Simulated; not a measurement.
# Be2H (doublet): the correlation ladder at distance Be1–Be2 = 5.703 Å, cc-pVDZ

How much of the correlation energy of Be2H (doublet) does each wave-function method recover here?

The runs use an electronic-structure code, Gaussian basis; cc-pVDZ, core rule «outside noble gas», up to 2 orbitals frozen.

The runs, in order: UHF; CCSD(T) on ROHF; CCSD(T) on UHF; BCCD(T) on ROHF; CISD as a restricted active space (open shells left free, so some higher excitations enter); CCSDT(Q) on ROHF; CCSDT(Q) on UHF; CASSCF and MRCISD+Q, 3 electrons in 3 orbitals; CASSCF and NEVPT2, 3 electrons in 3 orbitals; Full CI.

26 further runs of the same task are left out: 14 for a known fault of the program, 8 that didn't finish, 4 set aside as unsound or not needed. Runs told in other sessions of the task aren't counted.

### Step 1. The geometry

The geometry derives from a PBE0/def2-TZVP stationary point (not a proven minimum). One bond is set to the value named and the two fragments are kept rigid.

3 atoms, charge 0, spin multiplicity 2.

Atoms are counted from 1 here; the program's logs count them from 0.

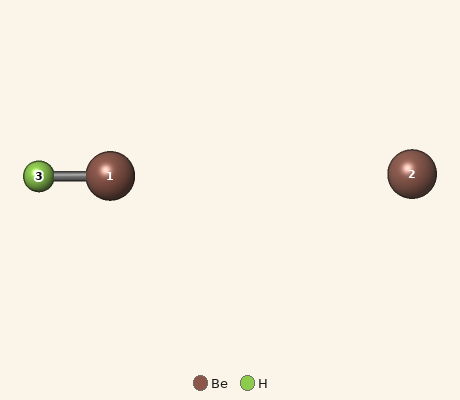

The geometry (beryllium brown, hydrogen green); atoms are numbered from 1 in the order of the file.

In the tables R marks a restricted open-shell determinant and U an unrestricted one; 'pair' is the active space of 3 electrons in 3 orbitals; energies count from the table's Hartree-Fock row.

### Step 2. UHF

Contents of in.yaml:

```yaml
crystal:
  periodic: [false, false, false]
  atoms:
    - {symbol: Be, position_ang: [0.000000, 0.000000, 1.451505]}
    - {symbol: Be, position_ang: [0.000000, 0.000000, -4.251495]}
    - {symbol: H, position_ang: [0.000000, 0.000000, 2.799991]}
basis:
  gaussian: {orbitals: cc-pVDZ}
magnetization: {spin_polarized: true, initial_magnetization: 1}
hamiltonian: {xc: hf}
output: {orbitals: {seedname: orbitals}}
```

Run with:

```bash
$ dft run in.yaml --threads 1 --pin off --events-out ev --progress --plain --max-ram 2393MiB
```

Standard output:

```text
Functional definition: HF
  name "HF"
  cite "Fock, Z. Phys. 61, 126 (1930) doi:10.1007/BF01340294"
  parent pbe
  exchange = exact_x
  correlation = 0
370 factors; their error is unknown
mean field evaluation 1: about -807.9874 eV, gradient 5.4e0 eV
mean field evaluation 2: about -808.5696 eV, gradient 2.6e0 eV
mean field evaluation 4: about -808.7858 eV, gradient 3.9e-1 eV
mean field evaluation 8: about -808.7800 eV, gradient 9.9e-3 eV
mean field evaluation 16: about -807.9775 eV, gradient 5.4e0 eV
mean field evaluation 32: about -808.7825 eV, gradient 2.5e-1 eV
mean field evaluation 64: about -808.1339 eV, gradient 3.6e0 eV
mean field evaluation 96: about -808.7859 eV, gradient 1.0e-2 eV
mean field evaluation 128: about -808.7644 eV, gradient 4.2e-1 eV
mean field evaluation 160: about -799.3168 eV, gradient 1.2e1 eV
mean field evaluation 192: about -808.7870 eV, gradient 1.6e-2 eV
mean field evaluation 224: about -808.7849 eV, gradient 3.6e-1 eV
mean field evaluation 256: about -808.1232 eV, gradient 3.9e0 eV
mean field -808.78814111 eV, -29.7224159694 hartree, gradient 6.2e-6 eV, S^2 0.874858; 8 other end points of the search recorded, 0 dependent functions left out
reference -808.78814111 eV, -29.7224159694 hartree; 5, 4 occupied and 28, 29 virtual orbitals, 370 factors
Total energy: -808.78814111 eV, -29.7224159694 hartree
```

Run time: 0.45 s. Hardware: 1 thread of AMD EPYC 7B13, shared host.

From the report: ⟨S²⟩ of the determinant 0.875 (pure doublet: 0.75).

### Step 3. CCSD(T) on ROHF

Changes to in.yaml since step 2:

```diff
@@ -8,4 +8,4 @@
   gaussian: {orbitals: cc-pVDZ}
-magnetization: {spin_polarized: true, initial_magnetization: 1}
-hamiltonian: {xc: hf}
-output: {orbitals: {seedname: orbitals}}
+magnetization: {spin_polarized: false, initial_magnetization: 1}
+correlation: {method: ccsd_t, electrons: outside_noble_gas}
+output: {forces: true}
```

The command is unchanged.

Standard output, cut to the lines that bear on the results:

```text
Functional definition: HF
  name "HF"
  cite "Fock, Z. Phys. 61, 126 (1930) doi:10.1007/BF01340294"
  parent pbe
[...]
304 factors; integrals over basis functions are off by at most 9.0e-4 eV
[...]
mean field -808.77028518 eV, -29.7217597763 hartree, gradient 4.8e-6 eV, S^2 0.750000; 1 other end points of the search recorded, 0 dependent functions left out
[...]
determinant -808.77028518 eV, -29.7217597763 hartree, with singles and doubles -811.04410551 eV, -29.8053211319 hartree
determinant -805.95396277 eV, -29.6182618366 hartree, with singles and doubles -808.47011433 eV, -29.7107287007 hartree
2 core orbitals not correlated: weight in the atoms' cores, before any rotation towards them, 1.000 or more for the frozen orbitals, at most 0.000 for the correlated occupied ones
reference -808.77028518 eV, -29.7217597763 hartree; 3, 2 occupied and 28, 29 virtual orbitals, 304 factors
second order -1.44914567 eV of doubles, -0.00389414 eV of singles
cycle   1  -2.24360156 eV  change   -5.7e-2 eV  update   2.1e-2
[...]
cycle  12  -2.25936561 eV  change   -5.9e-7 eV  update   1.4e-6
perturbative correction -0.01179722 eV, -0.0004335398 hartree
[...]
Total energy: -811.04144801 eV, -29.8052234708 hartree
Atom 0 at     0.000000     0.000000     1.451505 Å, force    -0.000000    -0.000000    -0.146578 eV/Å
Atom 1 at     0.000000     0.000000    -4.251495 Å, force    -0.000000     0.000000     0.002362 eV/Å
Atom 2 at     0.000000     0.000000     2.799991 Å, force     0.000000     0.000000     0.144216 eV/Å
Dipole moment:     0.000000     0.000000    -0.022347 e Å
```

Run time: 1.1 s. Hardware: 1 thread of AMD EPYC 7B13, shared host.

From the report: correlation -2.2712 eV; T1 0.019; largest double amplitude 0.12.

### Step 4. CCSD(T) on UHF

Changes to in.yaml since step 3:

```diff
@@ -8,3 +8,3 @@
   gaussian: {orbitals: cc-pVDZ}
-magnetization: {spin_polarized: false, initial_magnetization: 1}
+magnetization: {spin_polarized: true, initial_magnetization: 1}
 correlation: {method: ccsd_t, electrons: outside_noble_gas}
```

The command is unchanged.

Standard output, cut to the lines that bear on the results:

```text
Functional definition: HF
  name "HF"
  cite "Fock, Z. Phys. 61, 126 (1930) doi:10.1007/BF01340294"
  parent pbe
[...]
304 factors; integrals over basis functions are off by at most 9.0e-4 eV
[...]
mean field -808.78807458 eV, -29.7224135247 hartree, gradient 2.7e-6 eV, S^2 0.874803; 15 other end points of the search recorded, 0 dependent functions left out
determinant -808.78807458 eV, -29.7224135247 hartree, with singles and doubles -811.02544596 eV, -29.8046354063 hartree
determinant -808.78765190 eV, -29.7223979913 hartree, with singles and doubles -811.02543361 eV, -29.8046349526 hartree
determinant -807.14510694 eV, -29.6620355773 hartree, with singles and doubles -808.28657708 eV, -29.7039838314 hartree
determinant -807.12765169 eV, -29.6613941088 hartree, with singles and doubles -808.27189847 eV, -29.7034444022 hartree
[...]
determinant -808.78765190 eV, -29.7223979913 hartree, with singles and doubles -811.03060288 eV, -29.8048249197 hartree
2 core orbitals not correlated: weight in the atoms' cores, before any rotation towards them, 1.000 or more for the frozen orbitals, at most 0.000 for the correlated occupied ones
reference -808.78765190 eV, -29.7223979913 hartree; 3, 2 occupied and 28, 29 virtual orbitals, 304 factors
second order -1.35969026 eV of doubles, -0.00000000 eV of singles
cycle   1  -2.24295456 eV  change   -3.6e-6 eV  update   4.3e-6
[...]
cycle   4  -2.24296480 eV  change   -8.1e-7 eV  update   5.6e-7
perturbative correction -0.01112901 eV, -0.0004089835 hartree
[...]
Total energy: -811.04174570 eV, -29.8052344107 hartree
Atom 0 at     0.000000     0.000000     1.451505 Å, force     0.000000    -0.000000    -0.147737 eV/Å
Atom 1 at     0.000000     0.000000    -4.251495 Å, force    -0.000000    -0.000000     0.002344 eV/Å
Atom 2 at     0.000000     0.000000     2.799991 Å, force    -0.000000    -0.000000     0.145393 eV/Å
Dipole moment:    -0.000000    -0.000000    -0.022260 e Å
```

Run time: 1.8 s. Hardware: 1 thread of AMD EPYC 7B13, shared host.

From the report: ⟨S²⟩ of the determinant 0.868 (pure doublet: 0.75); correlation -2.2541 eV; T1 0.066; largest double amplitude 0.11.

### Step 5. BCCD(T) on ROHF

Changes to in.yaml since step 4:

```diff
@@ -8,4 +8,3 @@
   gaussian: {orbitals: cc-pVDZ}
-magnetization: {spin_polarized: true, initial_magnetization: 1}
-correlation: {method: ccsd_t, electrons: outside_noble_gas}
-output: {forces: true}
+magnetization: {spin_polarized: false, initial_magnetization: 1}
+correlation: {method: bccd_t, electrons: outside_noble_gas}
```

Same command.

Standard output, cut to the lines that bear on the results:

```text
Functional definition: HF
  name "HF"
  cite "Fock, Z. Phys. 61, 126 (1930) doi:10.1007/BF01340294"
  parent pbe
[...]
304 factors; integrals over basis functions are off by at most 9.0e-4 eV
[...]
mean field -808.77028518 eV, -29.7217597763 hartree, gradient 4.8e-6 eV, S^2 0.750000; 1 other end points of the search recorded, 0 dependent functions left out
[...]
determinant -808.77028518 eV, -29.7217597763 hartree, with singles and doubles -811.04410551 eV, -29.8053211319 hartree
determinant -805.95396277 eV, -29.6182618366 hartree, with singles and doubles -808.47011433 eV, -29.7107287007 hartree
2 core orbitals not correlated: weight in the atoms' cores, before any rotation towards them, 1.000 or more for the frozen orbitals, at most 0.000 for the correlated occupied ones
reference -808.77028518 eV, -29.7217597763 hartree; 3, 2 occupied and 28, 29 virtual orbitals, 304 factors
second order -1.44914567 eV of doubles, -0.00389414 eV of singles
cycle   1  -2.24725418 eV  change   -6.0e-2 eV  update   2.1e-2
[...]
cycle  10  -2.26032325 eV  change    4.2e-6 eV  update   2.9e-6
perturbative correction -0.01125726 eV, -0.0004136966 hartree
Total energy: -811.04186569 eV, -29.8052388200 hartree
```

It took 0.75 s on 1 thread of AMD EPYC 7B13, shared host.

From the report: correlation -2.2716 eV; largest double amplitude 0.12.

### Step 6. CISD as a restricted active space (open shells left free, so some higher excitations enter)

Changes to in.yaml since step 5:

```diff
@@ -9,2 +9,2 @@
 magnetization: {spin_polarized: false, initial_magnetization: 1}
-correlation: {method: bccd_t, electrons: outside_noble_gas}
+correlation: {active_space: {ras: {orbitals: [2, 1, 28], electrons: 5, max_holes: 2, max_particles: 2}, fixed_orbitals: true}}
```

Same command.

Standard output:

```text
Functional definition: HF
  name "HF"
  cite "Fock, Z. Phys. 61, 126 (1930) doi:10.1007/BF01340294"
  parent pbe
  exchange = exact_x
  correlation = 0
304 factors; integrals over basis functions are off by at most 9.0e-4 eV
mean field evaluation 1: about -807.9280 eV, gradient 5.2e0 eV
mean field evaluation 2: about -807.9522 eV, gradient 5.3e0 eV
mean field evaluation 4: about -808.7677 eV, gradient 5.1e-1 eV
mean field evaluation 8: about -808.7702 eV, gradient 4.6e-2 eV
mean field -808.77028518 eV, -29.7217597763 hartree, gradient 4.8e-6 eV, S^2 0.750000; 0 other end points of the search recorded, 0 dependent functions left out
reference -808.77028518 eV, -29.7217597763 hartree; 5, 4 occupied and 28, 29 virtual orbitals, 304 factors
state -810.90831439 eV, -29.8003309003 hartree
Total energy: -810.90831439 eV, -29.8003309003 hartree
```

Run time: 0.45 s. Hardware: 1 thread of AMD EPYC 7B13, shared host.

From the report: 2,741 determinants.

### Step 7. CCSDT(Q) on ROHF

Changes to in.yaml since step 6:

```diff
@@ -9,2 +9,2 @@
 magnetization: {spin_polarized: false, initial_magnetization: 1}
-correlation: {active_space: {ras: {orbitals: [2, 1, 28], electrons: 5, max_holes: 2, max_particles: 2}, fixed_orbitals: true}}
+correlation: {method: ccsdt_q, electrons: outside_noble_gas}
```

Same command.

Standard output, cut to the lines that bear on the results:

```text
Functional definition: HF
  name "HF"
  cite "Fock, Z. Phys. 61, 126 (1930) doi:10.1007/BF01340294"
  parent pbe
[...]
554 factors; integrals over basis functions are off by at most 1.6e-7 eV
[...]
mean field -808.77034111 eV, -29.7217618316 hartree, gradient 4.7e-6 eV, S^2 0.750000; 1 other end points of the search recorded, 0 dependent functions left out
[...]
determinant -808.77034111 eV, -29.7217618316 hartree, with singles and doubles -811.04425170 eV, -29.8053265044 hartree
determinant -805.95401370 eV, -29.6182637084 hartree, with singles and doubles -808.47025313 eV, -29.7107338018 hartree
2 core orbitals not correlated: weight in the atoms' cores, before any rotation towards them, 1.000 or more for the frozen orbitals, at most 0.000 for the correlated occupied ones
reference -808.77034111 eV, -29.7217618316 hartree; 3, 2 occupied and 28, 29 virtual orbitals, 554 factors
second order -1.44921414 eV of doubles, -0.00389403 eV of singles
cycle   1  -1.90264836 eV  change   -4.5e-1 eV  update   8.4e-2
[...]
cycle  19  -2.27731166 eV  change   -9.9e-8 eV  update   3.9e-7
perturbative correction -0.00001472 eV, -0.0000005408 hartree
Total energy: -811.04766748 eV, -29.8054520322 hartree
```

Run time: 2.7 s. Hardware: 1 thread of AMD EPYC 7B13, shared host.

From the report: correlation -2.2773 eV; T1 0.020; largest double amplitude 0.12.

### Step 8. CCSDT(Q) on UHF

Changes to in.yaml since step 7:

```diff
@@ -8,3 +8,3 @@
   gaussian: {orbitals: cc-pVDZ}
-magnetization: {spin_polarized: false, initial_magnetization: 1}
+magnetization: {spin_polarized: true, initial_magnetization: 1}
 correlation: {method: ccsdt_q, electrons: outside_noble_gas}
```

The command is unchanged.

Standard output:

```text
Functional definition: HF
  name "HF"
  cite "Fock, Z. Phys. 61, 126 (1930) doi:10.1007/BF01340294"
  parent pbe
  exchange = exact_x
  correlation = 0
554 factors; integrals over basis functions are off by at most 1.6e-7 eV
mean field evaluation 1: about -807.9352 eV, gradient 5.4e0 eV
mean field evaluation 2: about -807.9593 eV, gradient 5.5e0 eV
mean field evaluation 4: about -808.7536 eV, gradient 8.5e-1 eV
mean field evaluation 8: about -808.7799 eV, gradient 2.0e-2 eV
mean field evaluation 16: about -808.7800 eV, gradient 7.3e-3 eV
mean field evaluation 32: about -808.7877 eV, gradient 1.4e-2 eV
mean field evaluation 64: about -808.7799 eV, gradient 3.1e-3 eV
mean field evaluation 96: about -808.7868 eV, gradient 1.2e-1 eV
mean field evaluation 128: about -808.7877 eV, gradient 3.5e-6 eV
mean field evaluation 160: about -808.7878 eV, gradient 4.4e-3 eV
mean field evaluation 192: about -808.6082 eV, gradient 1.9e0 eV
mean field evaluation 224: about -807.1452 eV, gradient 3.5e-3 eV
mean field evaluation 256: about -806.1463 eV, gradient 9.6e-3 eV
mean field evaluation 288: about -806.1464 eV, gradient 7.2e-3 eV
mean field evaluation 320: about -807.1220 eV, gradient 4.2e-1 eV
mean field evaluation 352: about -799.1091 eV, gradient 6.0e0 eV
mean field evaluation 384: about -806.6669 eV, gradient 3.7e0 eV
mean field evaluation 416: about -807.1172 eV, gradient 2.6e-1 eV
mean field evaluation 448: about -808.7229 eV, gradient 2.8e-1 eV
mean field -808.78813908 eV, -29.7224158949 hartree, gradient 2.6e-6 eV, S^2 0.874876; 16 other end points of the search recorded, 0 dependent functions left out
determinant -808.78813908 eV, -29.7224158949 hartree, with singles and doubles -811.02558113 eV, -29.8046403736 hartree
determinant -808.78771459 eV, -29.7224002953 hartree, with singles and doubles -811.02556864 eV, -29.8046399145 hartree
determinant -807.14524785 eV, -29.6620407560 hartree, with singles and doubles -808.28671204 eV, -29.7039887910 hartree
determinant -807.12779218 eV, -29.6613992719 hartree, with singles and doubles -808.27203320 eV, -29.7034493536 hartree
determinant -806.14918063 eV, -29.6254359605 hartree, with singles and doubles -808.46743486 eV, -29.7106302323 hartree
determinant -806.14615820 eV, -29.6253248884 hartree, with singles and doubles -808.46758763 eV, -29.7106358464 hartree
determinant -806.14581788 eV, -29.6253123818 hartree, with singles and doubles -808.46758897 eV, -29.7106358956 hartree
determinant -806.13981620 eV, -29.6250918240 hartree, with singles and doubles -808.46974913 eV, -29.7107152799 hartree
determinant -808.78813908 eV, -29.7224158949 hartree, with singles and doubles -811.03072463 eV, -29.8048293937 hartree
determinant -808.78771459 eV, -29.7224002953 hartree, with singles and doubles -811.03073554 eV, -29.8048297946 hartree
2 core orbitals not correlated: weight in the atoms' cores, before any rotation towards them, 1.000 or more for the frozen orbitals, at most 0.000 for the correlated occupied ones
reference -808.78771459 eV, -29.7224002953 hartree; 3, 2 occupied and 28, 29 virtual orbitals, 554 factors
second order -1.35970625 eV of doubles, -0.00000000 eV of singles
cycle   1  -1.78704110 eV  change   -4.3e-1 eV  update   8.6e-2
cycle   2  -2.14462476 eV  change   -3.6e-1 eV  update   5.5e-2
cycle   3  -2.22907069 eV  change   -8.4e-2 eV  update   2.8e-2
cycle   4  -2.26266013 eV  change   -3.4e-2 eV  update   1.2e-2
cycle   5  -2.25543957 eV  change    7.2e-3 eV  update   2.7e-3
cycle   6  -2.26011143 eV  change   -4.7e-3 eV  update   8.1e-4
cycle   7  -2.26029327 eV  change   -1.8e-4 eV  update   3.4e-4
cycle   8  -2.25982728 eV  change    4.7e-4 eV  update   1.8e-4
cycle   9  -2.25990512 eV  change   -7.8e-5 eV  update   8.1e-5
cycle  10  -2.25997704 eV  change   -7.2e-5 eV  update   3.3e-5
cycle  11  -2.25993991 eV  change    3.7e-5 eV  update   1.5e-5
cycle  12  -2.25993903 eV  change    8.8e-7 eV  update   6.1e-6
cycle  13  -2.25993509 eV  change    3.9e-6 eV  update   3.6e-6
cycle  14  -2.25993527 eV  change   -1.7e-7 eV  update   2.6e-6
cycle  15  -2.25993546 eV  change   -1.9e-7 eV  update   2.5e-6
cycle  16  -2.25993556 eV  change   -1.0e-7 eV  update   1.5e-6
cycle  17  -2.25993558 eV  change   -1.2e-8 eV  update   1.1e-6
cycle  18  -2.25993554 eV  change    3.8e-8 eV  update   1.4e-6
cycle  19  -2.25993552 eV  change    1.5e-8 eV  update   9.1e-7
cycle  20  -2.25993547 eV  change    5.1e-8 eV  update   4.2e-7
perturbative correction -0.00001498 eV, -0.0000005505 hartree
Total energy: -811.04766504 eV, -29.8054519425 hartree
```

It took 4.1 s on 1 thread of AMD EPYC 7B13, shared host.

From the report: ⟨S²⟩ of the determinant 0.868 (pure doublet: 0.75); correlation -2.2600 eV; T1 0.066; largest double amplitude 0.11.

### Step 9. CASSCF and MRCISD+Q, 3 electrons in 3 orbitals

Changes to in.yaml since step 8:

```diff
@@ -8,3 +8,3 @@
   gaussian: {orbitals: cc-pVDZ}
-magnetization: {spin_polarized: true, initial_magnetization: 1}
-correlation: {method: ccsdt_q, electrons: outside_noble_gas}
+magnetization: {spin_polarized: false, initial_magnetization: 1}
+correlation: {method: fic_mrcisd_q, electrons: outside_noble_gas, active_space: {window: {electrons: 3, orbitals: 3}}}
```

The command is unchanged.

Standard output, cut to the lines that bear on the results:

```text
Functional definition: HF
  name "HF"
  cite "Fock, Z. Phys. 61, 126 (1930) doi:10.1007/BF01340294"
  parent pbe
[...]
304 factors; integrals over basis functions are off by at most 9.0e-4 eV
[...]
mean field -808.77028518 eV, -29.7217597763 hartree, gradient 4.8e-6 eV, S^2 0.750000; 0 other end points of the search recorded, 0 dependent functions left out
reference -808.77028518 eV, -29.7217597763 hartree; 5, 4 occupied and 28, 29 virtual orbitals, 304 factors
state -809.25264410 eV, -29.7394861397 hartree
contracted CI cycle   1: correlation 0.00000000 eV, 0.0000000000 hartree, residual 7.90e0 eV
contracted CI cycle   2: correlation -1.50166505 eV, -0.0551851726 hartree, residual 1.99e0 eV
contracted CI cycle   3: correlation -1.65129136 eV, -0.0606838383 hartree, residual 9.78e-1 eV
contracted CI cycle   4: correlation -1.67711804 eV, -0.0616329513 hartree, residual 2.29e-1 eV
contracted CI cycle   5: correlation -1.67842579 eV, -0.0616810103 hartree, residual 5.79e-2 eV
contracted CI cycle   6: correlation -1.67853471 eV, -0.0616850130 hartree, residual 1.66e-2 eV
contracted CI cycle   7: correlation -1.67854335 eV, -0.0616853303 hartree, residual 5.96e-3 eV
contracted CI cycle   8: correlation -1.67854448 eV, -0.0616853717 hartree, residual 2.83e-3 eV
contracted CI cycle   9: correlation -1.67854473 eV, -0.0616853810 hartree, residual 1.29e-3 eV
contracted CI cycle  10: correlation -1.67854477 eV, -0.0616853827 hartree, residual 5.00e-4 eV
state -809.25264410 eV, -29.7394861397 hartree; corrected -811.07124568 eV, -29.8063185148 hartree
Total energy: -811.07124568 eV, -29.8063185148 hartree
```

Run time: 0.42 s. Hardware: 1 thread of AMD EPYC 7B13, shared host.

From the report: 4 determinants; active occupations 1.89, 1.00, 0.11.

### Step 10. CASSCF and NEVPT2, 3 electrons in 3 orbitals

Changes to in.yaml since step 9:

```diff
@@ -9,2 +9,2 @@
 magnetization: {spin_polarized: false, initial_magnetization: 1}
-correlation: {method: fic_mrcisd_q, electrons: outside_noble_gas, active_space: {window: {electrons: 3, orbitals: 3}}}
+correlation: {method: sc_nevpt2, electrons: outside_noble_gas, active_space: {window: {electrons: 3, orbitals: 3}}}
```

The command is unchanged.

Standard output:

```text
Functional definition: HF
  name "HF"
  cite "Fock, Z. Phys. 61, 126 (1930) doi:10.1007/BF01340294"
  parent pbe
  exchange = exact_x
  correlation = 0
304 factors; integrals over basis functions are off by at most 9.0e-4 eV
mean field evaluation 1: about -807.9280 eV, gradient 5.2e0 eV
mean field evaluation 2: about -807.9522 eV, gradient 5.3e0 eV
mean field evaluation 4: about -808.7677 eV, gradient 5.1e-1 eV
mean field evaluation 8: about -808.7702 eV, gradient 4.6e-2 eV
mean field -808.77028518 eV, -29.7217597763 hartree, gradient 4.8e-6 eV, S^2 0.750000; 0 other end points of the search recorded, 0 dependent functions left out
reference -808.77028518 eV, -29.7217597763 hartree; 5, 4 occupied and 28, 29 virtual orbitals, 304 factors
state -809.25264410 eV, -29.7394861397 hartree
state -809.25264410 eV, -29.7394861397 hartree; corrected -810.28140887 eV, -29.7772925475 hartree
Total energy: -810.28140887 eV, -29.7772925475 hartree
```

Wall time 0.21 s (1 thread of AMD EPYC 7B13, shared host).

From the report: 4 determinants; active occupations 1.89, 1.00, 0.11.

[end of part 1 of 2]
